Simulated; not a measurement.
Below: the site moment of EuMn2As2, space group P-3m1.

Level of theory: PBEsol with U = 6 eV on Eu f; plane-wave spin-polarised DFT, collinear, default PAW files, self-consistent single point. Settings: cutoff 420 eV, 12×12×3 k-mesh, Fermi-Dirac occupations, smearing width 0.1 eV, initial order antiferro q=(0,0,1/2) +-+-+-, supercell matrix ([1, 0, 0], [0, 1, 0], [0, 0, 2]), start orbitals atoms, starting moments 7 -7 3.5 -3.5 3.5 -3.5 0 0 0 0 μB. The program's warnings: filled band counts differ across k points and other magnetic order. Functional: PBEsol with U = 6 eV on Eu f. The state is antiferromagnetic and need not be the lowest. Moments collapse or turn in other orders of this system. The cell is a computed entry of a database, at its computed volume; whether it is the phase that this substance takes at low temperature was not checked, so the results belong to this structure alone. The 4f shell is half filled, so it carries no orbital moment to first order.

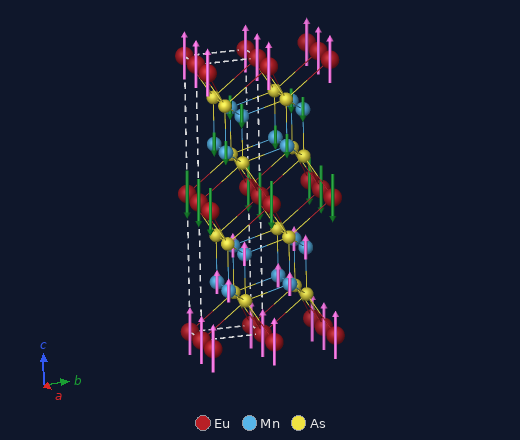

Site moment as arrows, the longest 6.85 μB. Up and down stand for the sign. Arrows give size and sign along the axis of quantisation, drawn up and down the page. Each arrow also spans its atom, so small moments look longer than they are. The two directions have two colours. Bonds to atoms that aren't drawn are left out. 2×2×1 cells are drawn. Some periodic images of atoms are drawn too.

In doubt: warnings of the run leave room for a lower electronic state, so energies may not be the lowest and differences between runs may mislead.

Q: What does this show?

Of the site moment by atom, the largest in size is 6.85 μB, on Eu1. By Hund's rule a half-filled 4f shell holds seven parallel spins, so Eu carries about 7 μB. Opposed moments of equal size cancel, so the cell has no net moment.

Measured cost: 2.2 min on 8 threads of Arm Neoverse V2, shared host (SCF, PBEsol+U, spin-polarised, EuMn2As2, 10 atoms, k-mesh 12×12×3, cutoff 420 eV).

[Hosts, paths, dates, database ids (printed as entryN), source tags and the programs' standing remarks are cut or masked in the printed files.]

[Where a cell is said to come from a database of computed structures, the database is the Materials Project.]
